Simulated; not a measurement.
# Neighbours in LiAg, shell by shell

LiAg (space group Pm3̄m, No. 221); a = 3.176 Å. Cell and atoms were relaxed with PBE.

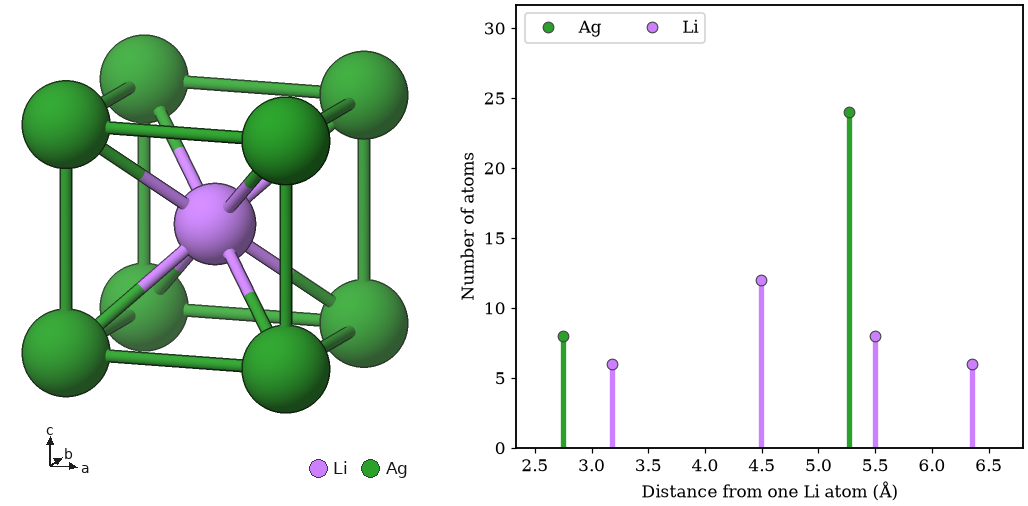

Counting outward from one Li, the atoms come in shells: 8 Ag at 2.75 Å, 6 Li at 3.18 Å, 12 Li at 4.49 Å and 24 Ag at 5.27 Å. A pair distribution function has its peaks at these distances, each broadened by the atoms' motion. The nearest other Li atoms lie 3.18 Å away, 1.15 times as far as the first shell.

| distance (Å) | element | atoms |
| --- | --- | --- |
| 2.751 | Ag | 8 |
| 3.176 | Li | 6 |
| 4.492 | Li | 12 |
| 5.267 | Ag | 24 |
| 5.501 | Li | 8 |
| 6.352 | Li | 6 |

The structure is taken as given: this run doesn't tell whether it is the form that the compound takes at room conditions.

The run (cell relaxation, PBE, LiAg, 2 atoms, k-mesh 12×12×12, cutoff 420 eV) took 4.8 s on 1 thread of Arm Neoverse V2, shared host.
